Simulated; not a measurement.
## Single-point calculation, with input and output: TaC

The run: single-point calculation of TaC (Fm-3m, 2 atoms in the cell). Method and program: DFT PBE, spin-orbit coupling, plane waves, PAW.

The structure derives from an entry of the Crystallography Open Database. It belongs to a series of runs on one base structure; here: volume × 1.05, atoms carried along. Figures and captions count atoms from 1; the log counts them from 0 in places.

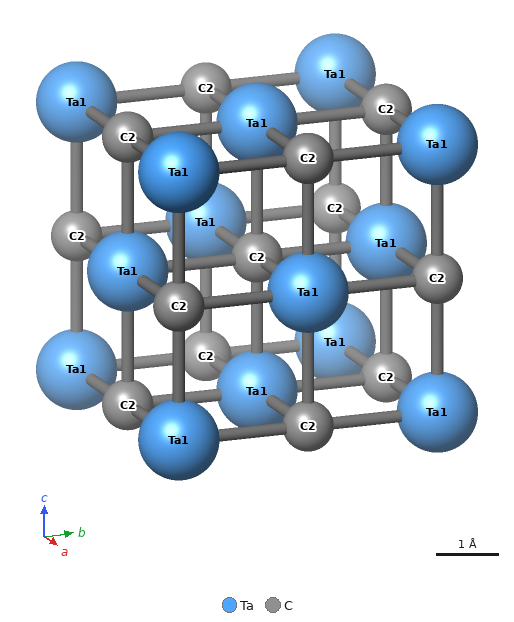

Fig. 1: The input geometry (ball-and-stick view of the cell 4 times as large as that of the calculation, set on its symmetry axes, seen slightly off an axis; atoms are numbered from 1 in the order of the input). Near neighbours in the crystal (not all of them lie inside the picture): Ta has 6 C at 2.26 Å; C has 6 Ta at 2.26 Å.

## Input
```yaml
crystal:
  lattice:
    - [0.0, 2.2635132464, 2.2635132464]
    - [2.2635132464, 0.0, 2.2635132464]
    - [2.2635132464, 2.2635132464, 0.0]
  atoms:
    - { symbol: Ta, position: [0.0, 0.0, 0.0] }
    - { symbol: C, position: [0.5, 0.5, 0.5] }
basis:
  ecutwfc: 420
  ecutrho_ratio: 4
kpoints:
  mp_grid: { grid: [8, 8, 8] }
hamiltonian:
  xc: pbe
scf:
  occupations: { method: gaussian, width: 0.05 }
output:
  forces: true
  stress: true
  eigenvalues: true
  populations: true
  topological_invariants: true
magnetization:
  noncollinear: true
  spin_orbit: true
```

Command:
```bash
dft run input.yaml --threads 4 --pin off --max-ram 9216MiB --backend cpu --events-out ev --progress --plain --runs-dir out
```

## The program's output
```
Engine: dft, x86_64-unknown-linux-gnu
Pseudopotentials: kind: paw_fr
Pseudopotential: Ta, paw_fr, valence charge 13, recommended cutoff 420 eV (normal), Ta.paw#standard-fr
Pseudopotential: C, paw_fr, valence charge 4, recommended cutoff 420 eV (normal), C.paw#standard-fr
Functional definition: PBE
  parameter kappa = 0.804
  parameter beta = 0.06672455060314922
  exchange = pbe_x(kappa = kappa, mu = beta*pi^2/3)
  correlation = pbe_c(beta = beta)
non-collinear run that drives no moment, with spin-orbit: no starting moment large enough to seed its density (crystal.atoms[].spin), no starting occupations that ask for one, no magnetisation constraint and no magnetic field, so the semilocal B_xc is pinned to zero
Crystal: 2 atoms, lattice volume = 23.194 Å³
Basis set: ecut = 420 eV, 459 PW (Γ), exchange–correlation on 48×48×48 points (8 copies of the dense FFT grid, shifted against one another)
Bands: 26, of which v1, the nominal top of the filled ones, is band 17 counted from 1 (16 counted from 0)
Symmetry: 48 space group operations + 48 with time reversal
Magnetic group: BNS 225.117 (UNI 1619), of the structure as read, at distance tolerance 2.9e-5 Å
k-points: 29 of 512
Projection manifold: j_resolved (fully-relativistic pseudo-atomic orbitals)
Non-local potential: Ta, projectors of the file, l = 0: 3, l = 1: 4, l = 2: 4, l = 3: 2
Non-local potential: C, projectors of the file, l = 0: 2, l = 1: 4, l = 2: 2
PAW form: soft (Blöchl's): semilocal exchange-correlation on the pseudo side does not see the compensation charge
PAW one-centre angular grid: Ta, 590 points (default); XC on 64 Gauss nodes
PAW one-centre angular grid: C, 110 points (default); XC on 64 Gauss nodes
Initial density: superposition of atomic densities (chi_scale 0.1, normalization cell, long waves kept (reshape's long-wave potential 0.00 eV rms))
Initial wavefunctions: pseudopotential atomic-orbital guess
Functional: x = pbe(κ = 0.804, μ = 0.2195149727645171), c = pbe(β = 0.06672455060314922)
SCF iter   1: F=—  HF=-10207.763385 eV  |F-HF|=—  |Δ(HF+E_count)|=         —  Δρ=1.05e-1  dr2=3.63e0  dr2_m=0.00e0 (ungated)  ethr=3.10e-3  |M|=0.00e0 ∫|m|=0.00e0 μB  |m|>n=0.0e0 m-floor=0.0e0 τ_xc=0.0e0  β_m=0.30  ⟨swp⟩=5.9  Hψ=1826  notcnv=0
preconditioner: auto → none  [metal: Δε(μ)=0.045 eV  Ē_g=10.671 eV  σ=0.050 eV  W_gap=0.47  n_scr=8 (ndim 8)  ℏωp=23.1 eV  f_vac=0.000  D(μ)=2.80/eV (n_scr^D=50)  sad-step TF]
SCF iter   2: F=—  HF=-10207.137628 eV  |F-HF|=—  |Δ(HF+E_count)|=   6.26e-1  Δρ=5.86e-2  dr2=1.10e0  dr2_m=0.00e0 (ungated)  ethr=3.10e-3  |M|=0.00e0 ∫|m|=0.00e0 μB  |m|>n=0.0e0 m-floor=0.0e0 τ_xc=0.0e0  β_m=0.48  ⟨swp⟩=2.5  Hψ=687  notcnv=0  defer=78
SCF iter   3: F=—  HF=-10206.893735 eV  |F-HF|=—  |Δ(HF+E_count)|=   2.44e-1  Δρ=1.25e-2  dr2=1.50e-2  dr2_m=0.00e0 (ungated)  ethr=3.10e-3  |M|=0.00e0 ∫|m|=0.00e0 μB  |m|>n=0.0e0 m-floor=0.0e0 τ_xc=0.0e0  β_m=0.66  ⟨swp⟩=2.0  Hψ=560  notcnv=0  defer=78
SCF iter   4: F=—  HF=-10206.898760 eV  |F-HF|=—  |Δ(HF+E_count)|=   5.02e-3  Δρ=1.74e-3  dr2=5.87e-4  dr2_m=0.00e0 (ungated)  ethr=8.84e-5  |M|=0.00e0 ∫|m|=0.00e0 μB  |m|>n=0.0e0 m-floor=0.0e0 τ_xc=0.0e0  β_m=0.65  ⟨swp⟩=2.0  Hψ=584  notcnv=0  defer=78
SCF iter   5: F=—  HF=-10206.898800 eV  |F-HF|=—  |Δ(HF+E_count)|=   4.02e-5  Δρ=1.85e-4  dr2=3.75e-6  dr2_m=0.00e0 (ungated)  ethr=3.45e-6  |M|=0.00e0 ∫|m|=0.00e0 μB  |m|>n=0.0e0 m-floor=0.0e0 τ_xc=0.0e0  β_m=0.83  ⟨swp⟩=2.3  Hψ=512  notcnv=0  defer=78
SCF iter   6: F=—  HF=-10206.898801 eV  |F-HF|=—  |Δ(HF+E_count)|=   1.51e-6  Δρ=2.71e-5  dr2=1.32e-7  dr2_m=0.00e0 (ungated)  ethr=2.21e-8  |M|=0.00e0 ∫|m|=0.00e0 μB  |m|>n=0.0e0 m-floor=0.0e0 τ_xc=0.0e0  β_m=0.85  ⟨swp⟩=2.2  Hψ=530  notcnv=0  defer=78
SCF iter   7: F=-10206.898801 eV  HF=-10206.898801 eV  |F-HF|=1.96e-9  |Δ(HF+E_count)|=   6.29e-9  Δρ=4.62e-6  dr2=3.09e-9  dr2_m=0.00e0 (ungated)  ethr=5.88e-10  |M|=0.00e0 ∫|m|=0.00e0 μB  |m|>n=0.0e0 m-floor=0.0e0 τ_xc=0.0e0  ⟨swp⟩=9.6  Hψ=1687  notcnv=0
Converged-ψ floor refinement (derivative, response, wavefunction or occupation consumer): ⟨swp⟩=5.0  Hψ=3192  notcnv=0
SCF 1 converged in 7 iterations: F = -10206.898801 eV  dr2 = 3.09e-9
  greatest PAW one-centre occupation: 0.999 electrons in one spin orbital (limit 2), on the Ta atom at site 0 (counted from 0), in its partial waves of l = 0
```

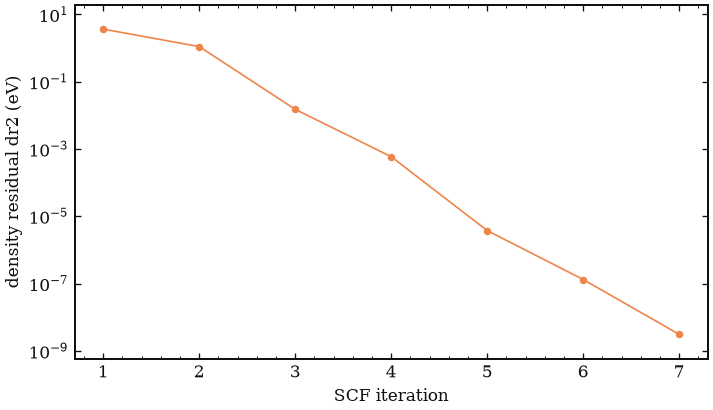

Fig. 2: Convergence of the self-consistent field: density residual dr2 against the SCF iteration. The residual falls at every step.

```
SCF converged after 7 iterations
Magnetization: |M| = 0.0000 μB,  M = (+0.0000, +0.0000, +0.0000) μB
Absolute magnetization: 0.0000 μB (∫|m|)
  site 0: m = (+0.0000, +0.0000, +0.0000) μB, |m| = 0.0000 μB  (R = 0.93 Å)
  site 1: m = (+0.0000, +0.0000, +0.0000) μB, |m| = 0.0000 μB  (R = 0.93 Å)
Free energy (F): -10206.898801 eV
Harris-Foulkes:  -10206.898801 eV  (|F-HF|=1.96e-9)
Internal energy: -10206.896636 eV  (E = F + TS)
E sigma→0 (E₀):  -10206.897719 eV
Entropy (-TS):   -0.002165 eV (-1.082 meV/atom)
Fermi energy:    19.224024 eV
--- Per-component energies (eV) ---
  E_band       = -83.475660
  E_kinetic    = 453.416117
  E_local      = -582.057301  (includes V_loc(G=0)·N_el)
  E_nonlocal   = 36.914149
  E_hartree    = 195.662701
  E_xc         = -266.730712
  E_vxc        = -264.144484  (∫ρ·V_xc dr)
  E_paw        = -8514.873238  (= ΣΔE_a)
  E_vpaw       = -118.929787  (= ΣTr[D̂ρ^β])
  E_aug_tail   = 0.000125  (compensation charges beyond the density's cutoff)
  E_ewald      = -1529.228476
  E_smearing   = -0.002165  (= −TS)
  E_closure    = 0.000000  (closes the sum)
  Σ components = -10206.898801   (vs F -10206.898801, Δ=0.00e0)
--- Forces (eV/Å), atoms counted from 1 ---
  atom   1  Ta    -0.00000000     0.00000000    -0.00000000
  atom   2  C      0.00000000    -0.00000000     0.00000000
  max |Σ_I F_I| component: 1.64e-29 eV/Å
--- Stress (GPa, compression-positive) ---
      -10.635657      -0.000000       0.000000
       -0.000000     -10.635657      -0.000000
        0.000000      -0.000000     -10.635657
  P = ⅓ Tr σ = -10.6357 GPa (-106.357 kbar)
--- Band table (eV; the first three rows and the last of 29) ---
  k-point 0: bands = ["-49.7472", "-49.7472", "-22.5090", "-22.5090", "-13.6835", "-13.6835", "-13.6835", "-13.6835", "4.5441", "4.5441", "17.6140", "17.6140", "17.6140", "17.6140", "17.9914", "17.9914", "18.3880", "18.3880", "18.6078", "18.6078", "18.6078", "18.6078", "19.6764", "19.6764", "19.6764", "19.6764"]
  k-point 1: bands = ["-49.7418", "-49.7418", "-22.5292", "-22.5292", "-13.7663", "-13.7663", "-13.6950", "-13.6950", "4.9468", "4.9468", "16.1457", "16.1457", "16.5764", "16.5764", "16.7163", "16.7163", "18.3541", "18.3541", "18.4188", "18.4188", "19.3150", "19.3150", "21.7011", "21.7011", "21.7151", "21.7151"]
  k-point 2: bands = ["-49.7288", "-49.7288", "-22.5782", "-22.5782", "-13.9586", "-13.9586", "-13.7225", "-13.7225", "6.0425", "6.0425", "13.9356", "13.9356", "15.0363", "15.0363", "15.1534", "15.1534", "19.3590", "19.3590", "19.4311", "19.4311", "20.0282", "20.0282", "24.4706", "24.4706", "24.4894", "24.4894"]
  k-point 28: bands = ["-49.6980", "-49.6980", "-22.6890", "-22.6890", "-14.1522", "-14.1522", "-14.0232", "-14.0232", "7.4077", "7.4077", "13.8587", "13.8587", "13.9086", "13.9086", "14.3972", "14.3972", "20.4989", "20.4989", "20.5426", "20.5426", "22.8063", "22.8063", "23.6445", "23.6445", "24.9648", "24.9648"]
--- Löwdin populations: 2 sites ---
  site symbol       q [e]
     0     Ta     12.1135
     1      C      4.8251
  spilling = 0.003608 (of n_electrons = 17.000000)
--- Topological invariants of the lowest 17 bands, as many as the electrons (of this functional, at the state reached) ---
  no Z2 indices: the filled and the empty bands touch
  bands 17 and 18 are not found separated in these cells of the mesh, within one of each symmetry-equivalent set of those that the search began with, neighbours on one line: 60
    smallest gap kept 0 eV, known to 2.5e-4 eV, at k = (0.3750, 0.3750, 0.5000) in reciprocal vectors, cells: 60
  smallest direct gap kept (no minimum is searched for): 0 eV, known to 2.5e-4 eV, at k = (0.0000, 0.0000, 0.0000) in reciprocal vectors
  plane       ν
  k1 = 0      –   in a cell that reaches it, or an image of one, bands 17 and 18 touch: smallest gap kept 0 eV, known to 2.5e-4 eV, at k = (0.0000, 0.0000, 0.0000) in reciprocal vectors
  k1 = 1/2    –   in a cell that reaches it, or an image of one, bands 17 and 18 touch: smallest gap kept 0 eV, known to 2.5e-4 eV, at k = (0.0000, 0.0000, 0.5000) in reciprocal vectors
  k2 = 0      –   in a cell that reaches it, or an image of one, bands 17 and 18 touch: smallest gap kept 0 eV, known to 2.5e-4 eV, at k = (0.0000, 0.0000, 0.0000) in reciprocal vectors
  k2 = 1/2    –   in a cell that reaches it, or an image of one, bands 17 and 18 touch: smallest gap kept 0 eV, known to 2.5e-4 eV, at k = (0.0000, 0.0000, 0.5000) in reciprocal vectors
  k3 = 0      –   in a cell that reaches it, or an image of one, bands 17 and 18 touch: smallest gap kept 0 eV, known to 2.5e-4 eV, at k = (0.0000, 0.0000, 0.0000) in reciprocal vectors
  k3 = 1/2    –   in a cell that reaches it, or an image of one, bands 17 and 18 touch: smallest gap kept 0 eV, known to 2.5e-4 eV, at k = (0.0000, 0.0000, 0.5000) in reciprocal vectors
```

## File populations.tsv
```
# site	symbol	l	j	q
# orbitals = lowdin
# n_electrons = 17.000000
# spilling = 0.003608
0	Ta	0_5S	0.5	1.948290
0	Ta	0_6S	0.5	0.494591
0	Ta	1_5P	0.5	1.996339
0	Ta	1_5P	1.5	3.989963
0	Ta	2_5D	1.5	1.549978
0	Ta	2_5D	2.5	2.134372
1	C	0_2S	0.5	1.295699
1	C	1_2P	0.5	1.188499
1	C	1_2P	1.5	2.340936
```

## Results in brief

| quantity | value |
| --- | --- |
| outcome | converged |
| space group (tolerance 0.01 Å) | Fm-3m (225) |
| electrons treated | 17 |
| free energy | −10206.8988 eV |
| Fermi energy | 19.224 eV |
| gap on the k-point mesh | none (metallic) |
| net moment of the cell | 0.00 μB |
| integrated absolute moment | 0.00 μB |
| pressure | −10.64 GPa |
| largest force (length of the vector) | under 0.001 eV/Å |
| hardware | 4 threads of Intel Xeon @ 2.50GHz (Skylake/Cascade Lake), 189 GiB of memory available, shared host |
| wall time | 3.3 s (CPU time 9 s) |
| peak memory | 0.43 GiB |

The cell is under a tension of 10.6 GPa at this level, so it is not at its equilibrium volume.
